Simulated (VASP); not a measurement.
# A VASP study of NbB2 (PBEsol): structure first, properties next, part 2 of 4

What structure and properties does PBEsol give NbB2, and how near are they to the measured ones? The start is a cell from a database of measured crystal structures.

VASP 6.6.1; PBEsol; plane waves and PAW (Nb_sv, B).

Still holding for the runs below: This run has no spin polarisation. Its electron count is odd, so without a moment it is a metal by construction.

So far. Step 2 (Full relaxation (PBEsol)): It ends with forces that vanish by symmetry and a pressure of -0.04 GPa. The volume lies +0.1 % from that of the database's start. Step 3 (Single point with fields (PBEsol)): In this run the pressure is -0.04 GPa, small enough to go on. The relaxed cell has a = 3.087, c = 3.306 Å (conventional setting).

The database entry behind the starting cell differs from later determinations by our own check (an axis about 1.2 % long against later determinations), so it need not match the best structure at ambient conditions.

## (4) Bands along the symmetry lines (PBEsol)

Levels along the symmetry lines show where the bands peak and cross; KPOINTS_OPT computes them in the converged potential.

File INCAR:

```
SYSTEM = NbB2
PREC = Accurate
ENCUT = 420
EDIFF = 1E-06
NELM = 100
ISMEAR = 0
SIGMA = 0.05
LREAL = .FALSE.
ALGO = Normal
GGA = PS
NBANDS = 22
LORBIT = 11
LWAVE = .FALSE.
LCHARG = .FALSE.
KPAR = 2
```

File POSCAR:

```
NbB2
1.0
    3.0873590355      0.0000000000      0.0000000000
   -1.5436795177      2.6737313554      0.0000000000
    0.0000000000      0.0000000000      3.3061523506
Nb B
1 2
Direct
    0.0000000000      0.0000000000      0.0000000000
    0.3333333333      0.6666666667      0.5000000000
    0.6666666667      0.3333333333      0.5000000000
```

File KPOINTS:

```
Automatic mesh
0
Gamma
7 7 6
0 0 0
```

File KPOINTS_OPT:

```
Line mode
16
Line-mode
Reciprocal
  0.00000000   0.00000000   0.00000000 GAMMA
  0.50000000   0.00000000   0.00000000 M

  0.50000000   0.00000000   0.00000000 M
  0.33333333   0.33333333   0.00000000 K

  0.33333333   0.33333333   0.00000000 K
  0.00000000   0.00000000   0.00000000 GAMMA

  0.00000000   0.00000000   0.00000000 GAMMA
  0.00000000   0.00000000   0.50000000 A

  0.00000000   0.00000000   0.50000000 A
  0.50000000   0.00000000   0.50000000 L

  0.50000000   0.00000000   0.50000000 L
  0.33333333   0.33333333   0.50000000 H

  0.33333333   0.33333333   0.50000000 H
  0.00000000   0.00000000   0.50000000 A

  0.50000000   0.00000000   0.50000000 L
  0.50000000   0.00000000   0.00000000 M

  0.33333333   0.33333333   0.00000000 K
  0.33333333   0.33333333   0.50000000 H
```

PAW data sets: Nb_sv and B (PBE family, release 64).

Run with:

```
> mpirun -np 2 vasp_std
```

The log of the run:

```text
[banner, memory and clock lines left out]
running    2 mpi-ranks, on    1 nodes
 distrk:  each k-point on    1 cores,    2 groups
 distr:  one band on    1 cores,    1 groups

 POSCAR found type information on POSCAR NbB
 POSCAR found :  2 types and       3 ions
 [... a notice as in an earlier step ...]

 LDA part: xc-table for (Slater+PW92), standard interpolation
 POSCAR, INCAR and KPOINTS ok, starting setup
 FFT: planning ... GRIDC
 FFT: planning ... GRID_SOFT
 FFT: planning ... GRID
 WAVECAR not read
 entering main loop
       N       E                     dE             d eps       ncg     rms          rms(c)
DAV:   1     0.113330339654E+03    0.11333E+03   -0.82409E+03  1424   0.724E+02
DAV:   2    -0.263837701860E+02   -0.13971E+03   -0.13393E+03  1636   0.269E+02
DAV:   3    -0.305300972757E+02   -0.41463E+01   -0.40810E+01  1968   0.422E+01
DAV:   4    -0.306484275892E+02   -0.11833E+00   -0.11810E+00  1864   0.584E+00
DAV:   5    -0.306505199155E+02   -0.20923E-02   -0.20922E-02  1968   0.769E-01    0.123E+01
DAV:   6    -0.273811007390E+02    0.32694E+01   -0.80101E+00  2036   0.185E+01    0.307E+00
DAV:   7    -0.273883498559E+02   -0.72491E-02   -0.27937E-01  1670   0.371E+00    0.213E+00
DAV:   8    -0.273841198870E+02    0.42300E-02   -0.30463E-02  2364   0.117E+00    0.159E-01
DAV:   9    -0.273836523211E+02    0.46757E-03   -0.17569E-03  1712   0.288E-01    0.916E-02
DAV:  10    -0.273836357037E+02    0.16617E-04   -0.22209E-04  1762   0.112E-01    0.228E-02
DAV:  11    -0.273836297867E+02    0.59170E-05   -0.14809E-05  1998   0.364E-02    0.132E-02
DAV:  12    -0.273836289787E+02    0.80799E-06   -0.90479E-07  1354   0.647E-03
   1 F= -.27383629E+02 E0= -.27382512E+02  d E =-.223335E-02
 Start KPOINTS_OPT (optional k-point list driver)
k-point batch [1-32\144]
       N       E                     dE             ncg
DAV:   1     0.422201040798E+03   -0.14956E+05     1424
DAV:   2    -0.417238292375E+04   -0.45946E+04     1616
DAV:   3    -0.430498247774E+04   -0.13260E+03     1990
DAV:   4    -0.430809604555E+04   -0.31136E+01     1796
DAV:   5    -0.430817047816E+04   -0.74433E-01     1920
DAV:   6    -0.430817140460E+04   -0.92644E-03     1818
DAV:   7    -0.430817144496E+04   -0.40359E-04     1686
DAV:   8    -0.430817144518E+04   -0.22200E-06     1206
[...]
k-point batch [129-144\144]
       N       E                     dE             ncg
DAV:   1     0.113094007274E+05   -0.11949E+05      712
DAV:   2     0.911054691519E+04   -0.21989E+04      842
DAV:   3     0.905114731283E+04   -0.59400E+02     1006
DAV:   4     0.905013536633E+04   -0.10119E+01      942
DAV:   5     0.905009754051E+04   -0.37826E-01     1016
DAV:   6     0.905009716478E+04   -0.37573E-03      930
DAV:   7     0.905009716058E+04   -0.41973E-05      848
DAV:   8     0.905009716051E+04   -0.76081E-07      748
```

Elapsed: 28 s, on 2 MPI ranks of AMD EPYC 7R43, shared host; peak memory 0.23 GiB; 54 s of CPU time.

OUTCAR, selected parts (step 4):

```text
The static configuration has the point symmetry D_6h.

 Found     32 irreducible k-points:

   k-points           NKPTS =     32   k-points in BZ     NKDIM =     32   number of bands    NBANDS=     22

   NELECT =      19.0000    total number of electrons

 E-fermi :  12.8177

 k-point     1 :       0.0000    0.0000    0.0000
  band No.  band energies     occupation
    ...
      5      -1.7226      2.00000
      6       8.2710      2.00000
      7       8.2774      2.00000
      8       8.2774      2.00000
      9       9.4535      2.00000
     10      13.9193      0.00000
     11      13.9193      0.00000
     12      15.8070      0.00000
     13      15.8070      0.00000
     14      16.9581      0.00000
    ...

 k-point     2 :       0.1429    0.0000    0.0000
  band No.  band energies     occupation
    ...
      5      -1.3054      2.00000
      6       7.3194      2.00000
      7       8.3864      2.00000
      8       8.5602      2.00000
      9       8.8473      2.00000
     10      13.7186      0.00000
     11      14.1876      0.00000
     12      14.6919      0.00000
     13      14.7843      0.00000
     14      18.1693      0.00000
    ...

  Total       -0.0007154     -0.0007154     -0.0281402     -0.0000000     -0.0000000     -0.0000000
  in kB       -0.0419968     -0.0419968     -1.6520007     -0.0000000     -0.0000000     -0.0000000
  external PRESSURE =      -0.5786647 kB  Pullay stress =       0.0000000 kB

 POSITION                                       TOTAL-FORCE (eV/Angst)
 -----------------------------------------------------------------------------------
      0.00000      0.00000      0.00000         0.000000      0.000000     -0.000000
     -0.00000      1.78249      1.65308         0.000000     -0.000000     -0.000000
      1.54368      0.89124      1.65308        -0.000000      0.000000      0.000000
 -----------------------------------------------------------------------------------
    total drift:                               -0.000000      0.000000      0.000000

  FREE ENERGIE OF THE ION-ELECTRON SYSTEM (eV)
  ---------------------------------------------------
  free  energy   TOTEN  =       -27.3836289787 eV

  energy  without entropy=      -27.3813956240  energy(sigma->0) =      -27.38251230

[... 8 parts as in an earlier step ...]

[... 5 further parts left out ...]
```

Spin-orbit coupling is off here; it would split degenerate levels.

Numbers from this step:

```yaml
scf_cycles: 12
bands: 22
pressure: -0.05787 GPa
```

The electronic bands at the labelled points (eV, zero at the Fermi level; # counts the bands kept):

| point | #1 | #2 | #3 | #4 | #5 | #6 | #7 | #8 |
| --- | --- | --- | --- | --- | --- | --- | --- | --- |
| Γ | -4.55 | -4.54 | -4.54 | -3.36 | 1.10 | 1.10 | 2.99 | 2.99 |
| M | -9.99 | -5.47 | -4.71 | -4.45 | 0.15 | 1.55 | 2.44 | 3.06 |
| K | -9.33 | -8.76 | -4.02 | -4.02 | -0.16 | -0.16 | 0.93 | 7.24 |
| Γ | -4.55 | -4.54 | -4.54 | -3.36 | 1.10 | 1.10 | 2.99 | 2.99 |
| A | -8.86 | -2.15 | -2.15 | -1.96 | -1.96 | -1.38 | -1.38 | 0.46 |
| L | -8.38 | -6.49 | -6.08 | -3.61 | 2.00 | 2.82 | 3.43 | 4.95 |
| H | -10.40 | -6.39 | -4.55 | -4.55 | 2.09 | 4.54 | 4.54 | 4.96 |
| A | -8.86 | -2.15 | -2.15 | -1.96 | -1.96 | -1.38 | -1.38 | 0.46 |
| jump to L | -8.38 | -6.49 | -6.08 | -3.61 | 2.00 | 2.82 | 3.43 | 4.95 |
| M | -9.99 | -5.47 | -4.71 | -4.45 | 0.15 | 1.55 | 2.44 | 3.06 |
| jump to K | -9.33 | -8.76 | -4.02 | -4.02 | -0.16 | -0.16 | 0.93 | 7.24 |
| H | -10.40 | -6.39 | -4.55 | -4.55 | 2.09 | 4.54 | 4.54 | 4.96 |

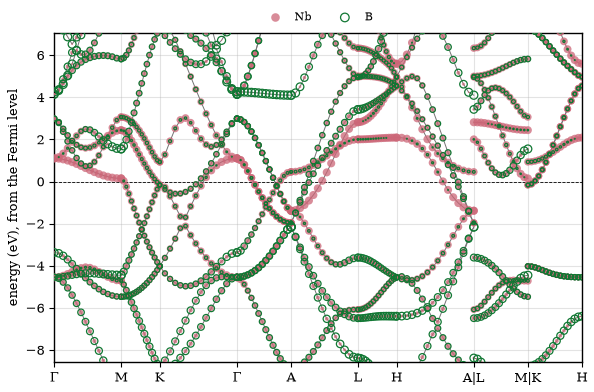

Electronic bands along the path; dots are coloured as in the legend, and their area grows with the weight.

There is no gap at this level.

## (5) Density of states (PBEsol)

A density of states needs more k-points than a total energy; ISMEAR = -5 takes tetrahedra, and LORBIT projects the states on the PAW spheres. The mesh is finer than in the run before.

Edit INCAR of step 4 so:

```diff
@@ -5,3 +5,3 @@
 NELM = 100
-ISMEAR = 0
+ISMEAR = -5
 SIGMA = 0.05
@@ -15 +15,2 @@
 KPAR = 2
+NEDOS = 2001
```

POSCAR is that of step 4.

File KPOINTS:

```
Automatic mesh
0
Gamma
11 11 9
0 0 0
```

Run with:

```
> mpirun -np 2 vasp_std
```

The log of the run:

```text
[... set-up lines as in an earlier step ...]
 entering main loop
       N       E                     dE             d eps       ncg     rms          rms(c)
DAV:   1     0.116480605543E+03    0.11648E+03   -0.82544E+03  3536   0.722E+02
DAV:   2    -0.263411407974E+02   -0.14282E+03   -0.13689E+03  4146   0.270E+02
DAV:   3    -0.305419158541E+02   -0.42008E+01   -0.41407E+01  4820   0.434E+01
DAV:   4    -0.306674579069E+02   -0.12554E+00   -0.12512E+00  4672   0.653E+00
DAV:   5    -0.306712211714E+02   -0.37633E-02   -0.37541E-02  4848   0.980E-01    0.123E+01
DAV:   6    -0.274059469809E+02    0.32653E+01   -0.82784E+00  5154   0.185E+01    0.308E+00
DAV:   7    -0.274112440457E+02   -0.52971E-02   -0.30561E-01  4286   0.385E+00    0.215E+00
DAV:   8    -0.274061989092E+02    0.50451E-02   -0.27599E-02  6024   0.107E+00    0.183E-01
DAV:   9    -0.274061130075E+02    0.85902E-04   -0.11048E-03  4038   0.207E-01    0.920E-02
DAV:  10    -0.274061729161E+02   -0.59909E-04   -0.17284E-04  4798   0.987E-02    0.256E-02
DAV:  11    -0.274061590303E+02    0.13886E-04   -0.60041E-06  4514   0.220E-02    0.835E-03
DAV:  12    -0.274061597944E+02   -0.76414E-06   -0.54139E-07  3122   0.551E-03
   1 F= -.27406160E+02 E0= -.27406160E+02  d E =0.000000E+00
 -----------------------------------------------------------------------------
|                                                                             |
|           W    W    AA    RRRRR   N    N  II  N    N   GGGG   !!!           |
|           W    W   A  A   R    R  NN   N  II  NN   N  G    G  !!!           |
|           W    W  A    A  R    R  N N  N  II  N N  N  G       !!!           |
|           W WW W  AAAAAA  RRRRR   N  N N  II  N  N N  G  GGG   !            |
|           WW  WW  A    A  R   R   N   NN  II  N   NN  G    G                |
|           W    W  A    A  R    R  N    N  II  N    N   GGGG   !!!           |
|                                                                             |
|     Tetrahedron method does not include variations of the Fermi             |
|     occupations, so forces and stress will be inaccurate. We suggest        |
|     using a different smearing scheme ISMEAR = 1 or 2 for metals in         |
|     relaxations.                                                            |
|                                                                             |
 -----------------------------------------------------------------------------
```

The job ended after 19 s (2 MPI ranks; peak memory 0.25 GiB).

Parts of OUTCAR (step 5):

```text
   k-points           NKPTS =     80   k-points in BZ     NKDIM =     80   number of bands    NBANDS=     22

   NELECT =      19.0000    total number of electrons

 E-fermi :  12.6835

 k-point     1 :       0.0000    0.0000    0.0000
  band No.  band energies     occupation
    ...
      5      -1.7255      2.00000
      6       8.2680      2.00000
      7       8.2798      2.00000
      8       8.2798      2.00000
      9       9.4561      2.00000
     10      13.9174      0.00000
     11      13.9174      0.00000
     12      15.8107      0.00000
     13      15.8107      0.00000
     14      16.9502      0.00000
    ...

  Total        0.1278592      0.1278592     -0.3461611      0.0000000      0.0000000      0.0000000
  in kB        7.5061105      7.5061105    -20.3217489      0.0000000      0.0000000      0.0000000
  external PRESSURE =      -1.7698427 kB  Pullay stress =       0.0000000 kB

 POSITION                                       TOTAL-FORCE (eV/Angst)
 -----------------------------------------------------------------------------------
      0.00000      0.00000      0.00000         0.000000      0.000000      0.000000
     -0.00000      1.78249      1.65308        -0.000000     -0.000000      0.000000
      1.54368      0.89124      1.65308         0.000000      0.000000      0.000000
 -----------------------------------------------------------------------------------
    total drift:                               -0.000000      0.000000      0.000000

  FREE ENERGIE OF THE ION-ELECTRON SYSTEM (eV)
  ---------------------------------------------------
  free  energy   TOTEN  =       -27.4061597944 eV

  energy  without entropy=      -27.4061597944  energy(sigma->0) =      -27.40615979

[... 6 parts as in an earlier step ...]

[... 10 further parts left out ...]
```

With tetrahedra the forces and stress of a metal are not exact derivatives of the energy.

This step gave:

```
irreducible k-points   : 80
free energy (TOTEN)    : -27.41 eV
Fermi energy           : 12.68 eV
pressure               : -0.1770 GPa
DOS at the Fermi level : 1.015 states/eV/cell
```

The density of states has structure finer than the step of the table below, so its rows give means over 1 eV, whole bins alone (the curve runs from -12.0 to 6.62 eV). Peaks (eV: height): total -6.2: 2.03, -4.7: 3.38, 2.7: 2.51, 5.7: 1.74; Nb d -4.7: 0.862, 2.7: 1.72, 5.2: 0.673; B p -6.3: 0.829, -4.7: 1.05, 2.6: 0.287, 5.5: 0.447; Nb p -6.3: 0.0501, -4.7: 0.123, -3.9: 0.0824, 6.4: 0.0354; B s -11.5: 0.437, -9.3: 0.251, 3.7: 0.109, 5.2: 0.159.

States under -12.0 eV and over 6.6 eV are left out. Table of density of states by energy, zero at the Fermi level; means over each step; values in states/eV/cell:

| energy (eV) | total | Nb d | B p | Nb p | B s | Nb s |
| --- | --- | --- | --- | --- | --- | --- |
| -11 | 0.761 | 0.0720 | 0.0834 | 0.0167 | 0.299 | 0.0133 |
| -10 | 0.244 | 0.0194 | 0.0399 | 0.00762 | 0.0838 | 0.00407 |
| -9 | 0.670 | 0.0663 | 0.148 | 0.0181 | 0.186 | 0.00865 |
| -8 | 0.611 | 0.0707 | 0.166 | 0.0132 | 0.111 | 0.0177 |
| -7 | 0.773 | 0.102 | 0.259 | 0.0170 | 0.0596 | 0.0311 |
| -6 | 1.29 | 0.224 | 0.488 | 0.0299 | 0.0428 | 0.0280 |
| -5 | 2.03 | 0.495 | 0.646 | 0.0665 | 0.0240 | 0.0182 |
| -4 | 1.62 | 0.511 | 0.419 | 0.0564 | 0.00691 | 0.00279 |
| -3 | 0.733 | 0.339 | 0.130 | 0.00531 | 0.00115 | 0.00104 |
| -2 | 0.189 | 0.104 | 0.0237 | 7.1e-4 | 3.4e-4 | 1.9e-4 |
| -1 | 0.551 | 0.318 | 0.0724 | 0.00146 | 0.00149 | 6.0e-4 |
| 0 | 1.02 | 0.591 | 0.139 | 0.00495 | 0.0133 | 0.00209 |
| 1 | 1.42 | 0.839 | 0.190 | 0.00801 | 0.0287 | 0.00734 |
| 2 | 1.60 | 1.04 | 0.197 | 0.00876 | 0.0371 | 0.00649 |
| 3 | 1.74 | 1.12 | 0.216 | 0.0142 | 0.0689 | 0.0101 |
| 4 | 0.927 | 0.477 | 0.146 | 0.0103 | 0.0625 | 0.0229 |
| 5 | 1.17 | 0.453 | 0.257 | 0.0140 | 0.100 | 0.0288 |
| 6 | 1.42 | 0.435 | 0.344 | 0.0321 | 0.119 | 0.0435 |

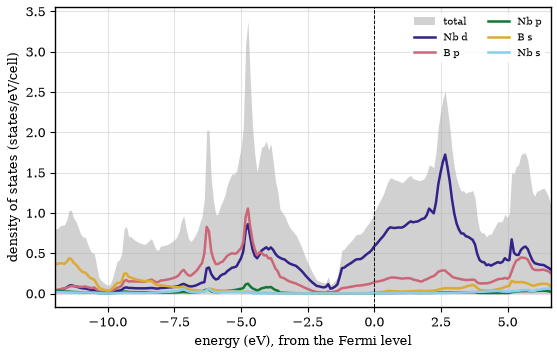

Density of states, plotted against energy.

The finer mesh and the other smearing move the Fermi level by -0.13 eV from the 7×7×6 run, one measure of the sampling error in the zero of the bands above. Of the states within 0.3 eV of the Fermi level, the largest shares in the PAW spheres are Nb d 58 % and B p 14 %. The rest lies in smaller channels or between the spheres.

(Continued in part 3 of 4.)

[Lines on the potential files, build, host, timing and source positions are cut from VASP's logs without a mark.]

[Logs are printed without paths, hosts, clocks, repeated set-up lines and the standing remarks that a program may print on its own settings, such as how far it seeks lower states.]

[Hosts, paths, dates, database ids (printed as entryN), source tags and the programs' standing remarks are cut or masked in the printed files.]

[A measured line is paired with the nearest computed mode of its activity, which favours agreement.]

[In band tables of VASP the shares of atoms and orbitals are scaled to a sum of 1 inside the atoms' spheres.]
